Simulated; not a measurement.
# Rb2ScTlBr6 (charge +0.5): single-point calculation

System: Rb2ScTlBr6 (10 atoms in the cell, total charge +0.5).
Method: DFT LDA, scalar-relativistic, plane waves, PAW, no spin polarisation.

The structure derives from a Materials Project entry. Figures and captions count atoms from 1; the log counts them from 0 in places.

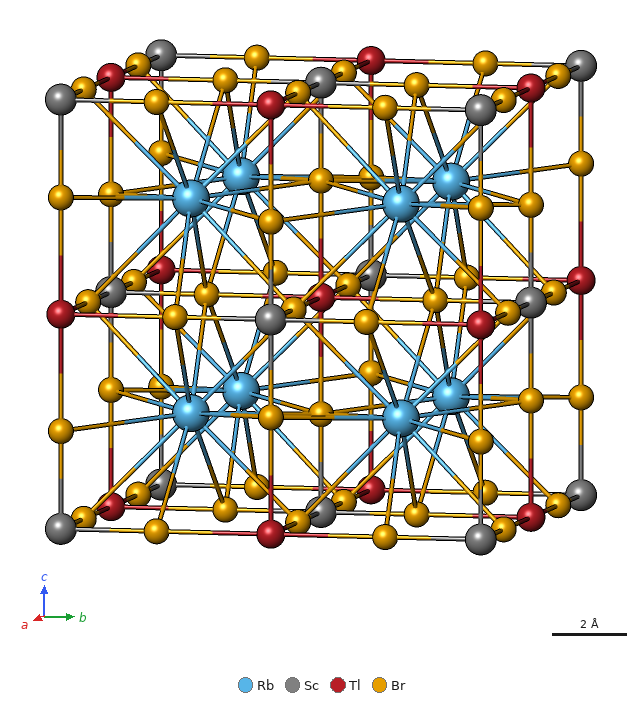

**Figure 1.** The structure (ball-and-stick view of the cell 4 times as large as that of the calculation, set on its symmetry axes, seen slightly off an axis).

**The input**
```yaml
crystal:
  lattice:
    - [0.0, 5.842244, 5.842244]
    - [5.842244, 0.0, 5.842244]
    - [5.842244, 5.842244, 0.0]
  atoms:
    - { symbol: Rb, position: [0.75, 0.75, 0.75] }
    - { symbol: Rb, position: [0.25, 0.25, 0.25] }
    - { symbol: Sc, position: [0.0, 0.0, 0.0] }
    - { symbol: Tl, position: [0.5, 0.5, 0.5] }
    - { symbol: Br, position: [0.772146, 0.227854, 0.227854] }
    - { symbol: Br, position: [0.227854, 0.227854, 0.772146] }
    - { symbol: Br, position: [0.227854, 0.772146, 0.772146] }
    - { symbol: Br, position: [0.227854, 0.772146, 0.227854] }
    - { symbol: Br, position: [0.772146, 0.227854, 0.772146] }
    - { symbol: Br, position: [0.772146, 0.772146, 0.227854] }
total_charge: 0.5
basis:
  ecutwfc: 420
  fft_grid_basis: typed
kpoints:
  mp_grid: { grid: [4, 4, 4] }
hamiltonian:
  xc: lda
  pseudopotentials: { kind: paw }
scf:
  occupations: { method: gaussian, width: 0.05 }
output:
  forces: true
  stress: true
  eigenvalues: true
  bader: true
  write_density: true
  volumetric_format: npy
```

Run as:
```bash
dft run input.yaml --threads 2 --pin off --max-ram 4096MiB --backend cpu --events-out ev --progress --plain --runs-dir out
```

**Log**
```
Engine: dft, aarch64-unknown-linux-gnu
Pseudopotentials: kind: paw
Pseudopotential: Rb, paw, valence charge 9, recommended cutoff 420 eV (normal), Rb.paw
Pseudopotential: Sc, paw, valence charge 11, recommended cutoff 420 eV (normal), Sc.paw
Pseudopotential: Tl, paw, valence charge 13, recommended cutoff 420 eV (normal), Tl.paw
Pseudopotential: Br, paw, valence charge 7, recommended cutoff 420 eV (normal), Br.paw
Functional definition: SPW92
  exchange = slater_x
  correlation = pw_c
Crystal: 10 atoms, lattice volume = 398.813 Å³
Basis set: ecut = 420 eV, 7799 PW (Γ)
Bands: 52, of which v1, the nominal top of the filled ones, is band 42 counted from 1 (41 counted from 0)
Symmetry: 48 space group operations
Space group: Fm-3m (ITA 225), of the structure as read, at distance tolerance 7.4e-5 Å
k-points: 8 of 64
Non-local potential: Rb, projectors of the file, l = 0: 3, l = 1: 2, l = 2: 2
Non-local potential: Sc, projectors of the file, l = 0: 3, l = 1: 2, l = 2: 3, l = 3: 1
Non-local potential: Tl, projectors of the file, l = 0: 2, l = 1: 2, l = 2: 2, l = 3: 1
Non-local potential: Br, projectors of the file, l = 0: 2, l = 1: 2, l = 2: 2
PAW form: soft (Blöchl's): semilocal exchange-correlation on the pseudo side does not see the compensation charge
PAW frozen core: Rb, regenerated for the run's functional, and the local potential with it (the file was generated under x = pbe(κ = 0.804, μ = 0.2195149727645171), c = pbe(β = 0.06672455060314922))
PAW frozen core: Sc, regenerated for the run's functional, and the local potential with it (the file was generated under x = pbe(κ = 0.804, μ = 0.2195149727645171), c = pbe(β = 0.06672455060314922))
PAW frozen core: Tl, regenerated for the run's functional, and the local potential with it (the file was generated under x = pbe(κ = 0.804, μ = 0.2195149727645171), c = pbe(β = 0.06672455060314922))
PAW frozen core: Br, regenerated for the run's functional, and the local potential with it (the file was generated under x = pbe(κ = 0.804, μ = 0.2195149727645171), c = pbe(β = 0.06672455060314922))
PAW one-centre angular grid: Rb, 110 points (default); XC on 64 Gauss nodes
PAW one-centre angular grid: Sc, 590 points (default); XC on 64 Gauss nodes
PAW one-centre angular grid: Tl, 590 points (default); XC on 64 Gauss nodes
PAW one-centre angular grid: Br, 110 points (default); XC on 64 Gauss nodes
Initial density: superposition of atomic densities (neutral atoms scaled as one to the charged cell's electrons: chi_scale 0, normalization atom), corrected by the library's trained network
Initial wavefunctions: pseudopotential atomic-orbital guess
Functional: x = slater, c = lda
SCF iter   1: F=—  HF=-35755.680962 eV  |F-HF|=—  |Δ(HF+E_count)|=         —  Δρ=7.92e-3  dr2=4.70e-1  ethr=1.77e-3  ⟨swp⟩=9.9  Hψ=2020  notcnv=0  defer=4
preconditioner: auto → LDOS  [metal: Δε(μ)=0.004 eV  Ē_g=10.049 eV  σ=0.050 eV  W_gap=0.05  n_scr=58 (ndim 8)  ℏωp=15.7 eV  f_vac=0.098  D(μ)=9.38/eV (n_scr^D=58)  β→1.0]
SCF iter   2: F=—  HF=-35755.618658 eV  |F-HF|=—  |Δ(HF+E_count)|=   6.23e-2  Δρ=5.50e-3  dr2=2.27e-1  ethr=5.63e-4  ⟨swp⟩=3.1  Hψ=912  notcnv=0  defer=32
SCF iter   3: F=—  HF=-35755.566939 eV  |F-HF|=—  |Δ(HF+E_count)|=   5.17e-2  Δρ=4.86e-4  dr2=1.94e-3  ethr=2.72e-4  ⟨swp⟩=3.0  Hψ=808  notcnv=0  defer=16
automatic band count: iteration 3 solves 50 bands in place of 52: the levels show a gap, and the empty bands left out lie too high to hold charge; the band table lists the bands solved (type scf.n_extra_bands for more)
SCF iter   4: F=—  HF=-35755.566522 eV  |F-HF|=—  |Δ(HF+E_count)|=   4.16e-4  Δρ=2.71e-4  dr2=5.65e-4  ethr=2.32e-6  ⟨swp⟩=4.5  Hψ=966  notcnv=0  defer=32
automatic band count: iteration 4 solves 52 bands in place of 50: the levels no longer show a gap clear of their residuals, so the SCF keeps every band
SCF iter   5: F=—  HF=-35755.566438 eV  |F-HF|=—  |Δ(HF+E_count)|=   8.47e-5  Δρ=1.42e-4  dr2=1.98e-4  ethr=6.77e-7  ⟨swp⟩=2.2  Hψ=676  notcnv=0  defer=32
SCF iter   6: F=—  HF=-35755.566398 eV  |F-HF|=—  |Δ(HF+E_count)|=   3.99e-5  Δρ=6.62e-5  dr2=3.31e-5  ethr=2.37e-7  ⟨swp⟩=2.0  Hψ=595  notcnv=0  defer=32
SCF iter   7: F=—  HF=-35755.566665 eV  |F-HF|=—  |Δ(HF+E_count)|=   2.67e-4  Δρ=1.10e-5  dr2=1.61e-6  ethr=3.97e-8  ⟨swp⟩=2.0  Hψ=523  notcnv=0  defer=32
SCF iter   8: F=-35755.566665 eV  HF=-35755.566665 eV  |F-HF|=2.37e-8  |Δ(HF+E_count)|=   3.59e-7  Δρ=3.15e-6  dr2=3.76e-8  ethr=1.20e-10  ⟨swp⟩=12.6  Hψ=2688  notcnv=0
SCF 1 converged in 8 iterations: F = -35755.566665 eV  dr2 = 3.76e-8
  greatest PAW one-centre occupation: 0.998 electrons in one spin orbital (limit 2), on the Sc atom at site 2 (counted from 0), in its partial waves of l = 0
SCF converged after 8 iterations
Free energy (F): -35755.566665 eV
Harris-Foulkes:  -35755.566665 eV  (|F-HF|=2.37e-8)
Internal energy: -35755.557921 eV  (E = F + TS)
E sigma→0 (E₀):  -35755.562293 eV
Entropy (-TS):   -0.008744 eV (-0.874 meV/atom)
Fermi energy:    1.156032 eV
--- Per-component energies (eV) ---
  E_band       = -674.722287
  E_kinetic    = 1770.833511
  E_local      = -5486.943002  (includes V_loc(G=0)·N_el)
  E_nonlocal   = 1188.288917
  E_hartree    = 1779.222022
  E_xc         = -2150.340288
  E_vxc        = -1164.198772  (∫ρ·V_xc dr)
  E_paw        = -28787.096409  (= ΣΔE_a)
  E_vpaw       = -541.157166  (= ΣTr[D̂ρ^β])
  E_aug_tail   = 0.000035  (compensation charges beyond the density's cutoff)
  E_ewald      = -4071.467656
  E_core_change = 1.944948  (= ΣΔE_core)
  E_smearing   = -0.008744  (= −TS)
  E_closure    = -0.000000  (closes the sum)
  E_deformation_potential = 4.369400  (in the stress; not in F)
  Σ components = -35755.566665   (vs F -35755.566665, Δ=0.00e0)
--- Forces (eV/Å), atoms counted from 1 ---
  atom   1  Rb     0.00000000    -0.00000000    -0.00000000
  atom   2  Rb     0.00000000     0.00000000    -0.00000000
  atom   3  Sc    -0.00000000     0.00000000    -0.00000000
  atom   4  Tl     0.00000000    -0.00000000     0.00000000
  atom   5  Br    -0.08310098    -0.00000000    -0.00000000
  atom   6  Br    -0.00000000     0.00000000    -0.08310098
  atom   7  Br     0.08310098     0.00000000    -0.00000000
  atom   8  Br     0.00000000    -0.08310098     0.00000000
  atom   9  Br    -0.00000000     0.08310098    -0.00000000
  atom  10  Br     0.00000000     0.00000000     0.08310098
  max |Σ_I F_I| component: 9.71e-17 eV/Å
--- Stress (GPa, compression-positive) ---
       -2.472988      -0.000000      -0.000000
        0.000000      -2.472988      -0.000000
        0.000000       0.000000      -2.472988
  P = ⅓ Tr σ = -2.4730 GPa (-24.730 kbar)
--- Band table (eV; the first three rows and the last of 8) ---
  k-point 0: bands = ["-47.1737", "-26.0518", "-26.0518", "-26.0518", "-24.0758", "-24.0753", "-12.1247", "-11.7787", "-11.7787", "-11.7787", "-11.7429", "-11.7429", "-8.2351", "-8.2351", "-8.2250", "-8.2250", "-8.2250", "-8.1273", "-8.1273", "-8.1273", "-8.1209", "-8.1209", "-8.1209", "-3.5967", "-1.0158", "-1.0158", "-1.0158", "-0.6063", "-0.6063", "-0.6063", "-0.3770", "-0.3770", "-0.0313", "0.5628", "0.5628", "0.5628", "0.7231", "0.7231", "0.7231", "1.1354", "1.1354", "1.1354", "4.3141", "4.3141", "4.3141", "5.1423", "5.7516", "5.7516", "5.7516", "5.8560", "5.8560", "6.4477"]
  k-point 1: bands = ["-47.1737", "-26.0518", "-26.0518", "-26.0518", "-24.0757", "-24.0754", "-12.0999", "-11.8100", "-11.7782", "-11.7782", "-11.7440", "-11.7440", "-8.2359", "-8.2359", "-8.2243", "-8.2243", "-8.2230", "-8.1257", "-8.1257", "-8.1237", "-8.1203", "-8.1203", "-8.1171", "-3.4634", "-1.4192", "-0.9511", "-0.9511", "-0.5899", "-0.5435", "-0.5435", "-0.4096", "-0.4096", "-0.1037", "0.4506", "0.4506", "0.6144", "0.7407", "0.7407", "1.0168", "1.0168", "1.0236", "1.0707", "4.2827", "4.3568", "4.3568", "5.1684", "5.1684", "5.3993", "5.9543", "6.7109", "6.7670", "6.7670"]
  k-point 2: bands = ["-47.1737", "-26.0518", "-26.0518", "-26.0518", "-24.0755", "-24.0755", "-12.0685", "-11.8479", "-11.7777", "-11.7777", "-11.7452", "-11.7452", "-8.2367", "-8.2367", "-8.2235", "-8.2235", "-8.2213", "-8.1239", "-8.1239", "-8.1200", "-8.1200", "-8.1169", "-8.1162", "-3.2940", "-1.7765", "-0.8722", "-0.8722", "-0.5494", "-0.4846", "-0.4846", "-0.4316", "-0.4316", "-0.2445", "0.3170", "0.3170", "0.6864", "0.7717", "0.7717", "0.8921", "0.8921", "0.9856", "1.3033", "4.2201", "4.3798", "4.3798", "4.9748", "4.9748", "5.6204", "6.5454", "6.7061", "7.3813", "7.3813"]
  k-point 7: bands = ["-47.1737", "-26.0518", "-26.0518", "-26.0518", "-24.0755", "-24.0755", "-12.0654", "-11.8297", "-11.7830", "-11.7830", "-11.7601", "-11.7435", "-8.2434", "-8.2361", "-8.2227", "-8.2220", "-8.2220", "-8.1201", "-8.1201", "-8.1201", "-8.1191", "-8.1179", "-8.1159", "-3.2968", "-1.5574", "-0.7935", "-0.7935", "-0.6602", "-0.5577", "-0.5577", "-0.4713", "-0.3124", "0.2214", "0.2214", "0.2979", "0.4287", "0.4860", "0.4860", "0.7326", "0.9518", "0.9518", "1.0697", "4.3905", "4.3905", "4.5217", "5.0334", "6.0135", "6.3993", "6.3993", "6.8476", "7.1874", "7.1874"]
--- Bader charges: 10 sites ---
  site symbol  charge [e]  shift [e]
     0     Rb      0.9033     0.0000
     1     Rb      0.9033     0.0000
     2     Sc      1.7850     0.0004
     3     Tl      0.7098     0.0000
     4     Br     -0.6336     0.0001
     5     Br     -0.6336     0.0001
     6     Br     -0.6336     0.0001
     7     Br     -0.6336     0.0001
     8     Br     -0.6336     0.0001
     9     Br     -0.6336     0.0001
  estimated error of the sums over rays = 4.3e-4 e
```

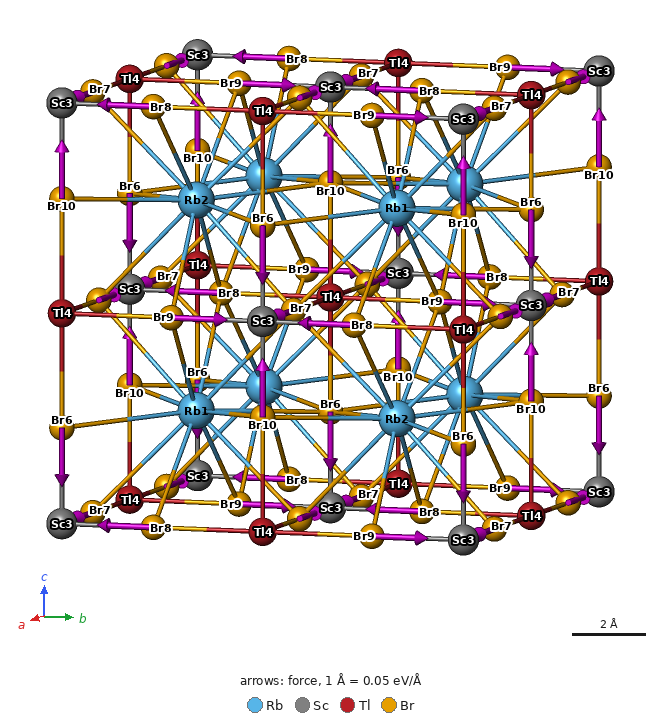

**Figure 2.** Forces on the atoms as pink arrows (ball-and-stick view of the cell 4 times as large as that of the calculation, set on its symmetry axes, seen slightly off an axis; atoms are numbered from 1 in the order of the input). The largest act on all 6 Br atoms (0.08 eV/Å). The geometry is not a stationary point of this energy.

**Key numbers**

- outcome: converged
- space group (tolerance 0.01 Å): Fm-3m (225)
- electrons treated: 83.500
- free energy: −35755.5667 eV
- Fermi energy: 1.156 eV
- gap on the k-point mesh: none (metallic)
- pressure: −2.47 GPa
- largest force (length of the vector): 0.083 eV/Å
- hardware: 2 threads of Arm Neoverse N1, 98 GiB of memory available, shared host
- wall time: 53 s (CPU time 1.7 min)
- peak memory: 0.69 GiB

**Remarks**

Spin–orbit coupling is left out, which matters for Tl.
